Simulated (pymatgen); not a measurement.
# Powder pattern of NdCu₂

NdCu₂ is orthorhombic, space group Imma (No. 74). This is a computed pattern, not a measured one: kinematic neutron intensities for neutrons of 2.0775 Å from 0° to 100°, with a B factor of 0.6 Å², nuclear scattering alone. Lines under 0.5 % of the strongest are left out.

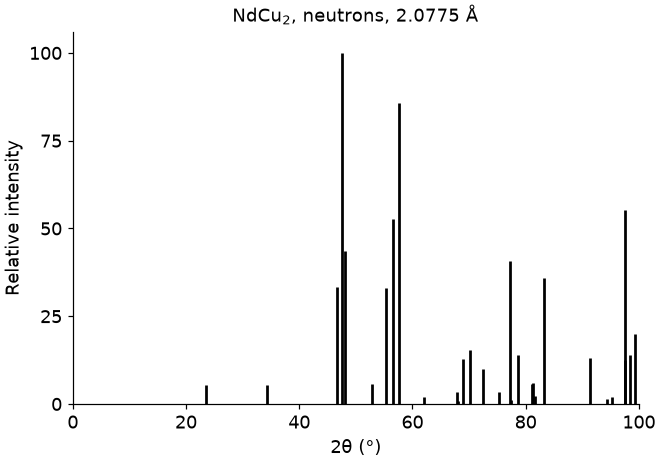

**What d belongs to the highest line, at 2θ = 47.62°?** d = λ / (2 sin θ) = 2.0775 / (2 × sin 23.810°) = 2.573 Å; the planes are (121).

**Where would the line at 56.57° stand with neutrons of 1.54 Å?** The spacing stays at 2.192 Å, so sin θ = 1.54 / (2 × 2.192) = 0.3513 and 2θ = 41.1°.

Cost of the run (pymatgen, neutron powder pattern, NdCu2): 1.6 s of wall time on 1 thread of Arm Neoverse V1, shared host.
